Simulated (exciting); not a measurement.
Consider BeF2, space group P6_222.

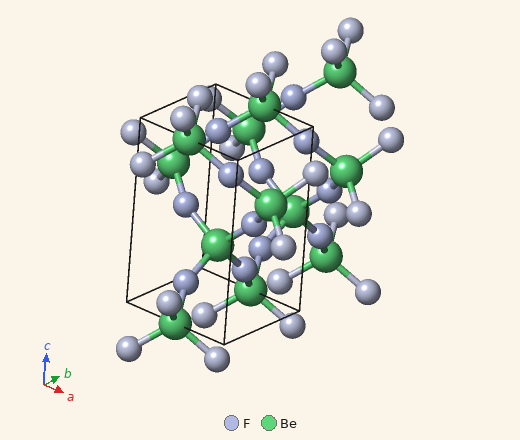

The structure (fluorine light blue, beryllium green). 1×2×1 cells are drawn. Some periodic images of atoms are drawn too.

```cif
data_structure
_symmetry_space_group_name_H-M 'P 1'
_symmetry_Int_Tables_number 1
_cell_length_a 4.9000
_cell_length_b 4.9000
_cell_length_c 5.3800
_cell_angle_alpha 90.000
_cell_angle_beta 90.000
_cell_angle_gamma 120.000
_cell_volume 111.87
loop_
_atom_site_label
_atom_site_type_symbol
_atom_site_fract_x
_atom_site_fract_y
_atom_site_fract_z
_atom_site_occupancy
F1 F 0.42200 0.21100 0.16667 1
F2 F 0.21100 0.78900 0.83333 1
F3 F 0.78900 0.57800 0.50000 1
F4 F 0.57800 0.78900 0.16667 1
F5 F 0.78900 0.21100 0.83333 1
F6 F 0.21100 0.42200 0.50000 1
Be7 Be 0.00000 0.50000 0.66667 1
Be8 Be 0.50000 0.50000 0.33333 1
Be9 Be 0.50000 0.00000 0.00000 1
```

Absorber: atom 1, with 2 Be at 1.55 Å (bent, 155°, site symmetry 2). Method: exciting, all-electron LAPW+lo, LDA, exchange and screened direct term (singlet BSE), 3×3×3 shifted k points, 38 conduction bands, |G+q| up to 3 bohr⁻¹, full RPA screening with nempty = 70, Lorentzian half width 0.45 eV.

What does the F K spectrum look like, and is there a bound core exciton?

Bound core exciton? Yes on this mesh: the first bright state (over 5 % of the brightest) lies at -1.19 eV from the Kohn–Sham onset and at -1.54 eV from the lowest bare transition of its own mesh; weaker or dark states reach down to -2.59 eV. Maxima (height): -1.1 eV (1.00), 2.1 eV (0.92), 8.4 eV (0.21), 11.6 eV (0.17) and 15.4 eV (0.16).

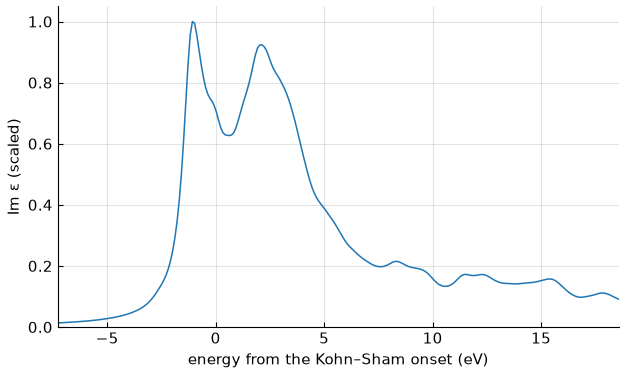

Energy from the Kohn–Sham onset, core level to the lowest empty state found on the meshes used; Im ε in relative units.

Binding energies aren't converged on 27 k points, and fine structure above the first lines is partly noise of the mesh. The kernel cutoff is low for a compact core orbital, so the effect of exchange is a lower bound. The zero comes from the unshifted 3×3×3 ground-state mesh; it is exact only where the band minimum lies on that mesh. The structure is a published determination, not relaxed.

Run times and hardware (exciting, LDA, LAPW, BeF2, 9 atoms, k-mesh 3×3×3), all on 2 MPI ranks of Arm Neoverse V2, shared host:

| run | empty bands | wall time |
| --- | --- | --- |
| SCF | – | 2.2 min |
| core-level BSE | 38 | 22 min |

Each time is that of one step. Some steps read the files of earlier runs, which need not all be listed here.

[Banner, clock and machine lines of the logs are left out without a mark of their own.]

[Logs are printed without paths, hosts, clocks, repeated set-up lines and the standing remarks that a program may print on its own settings, such as how far it seeks lower states.]

[Hosts, paths, dates, database ids (printed as entryN), source tags and the programs' standing remarks are cut or masked in the printed files.]
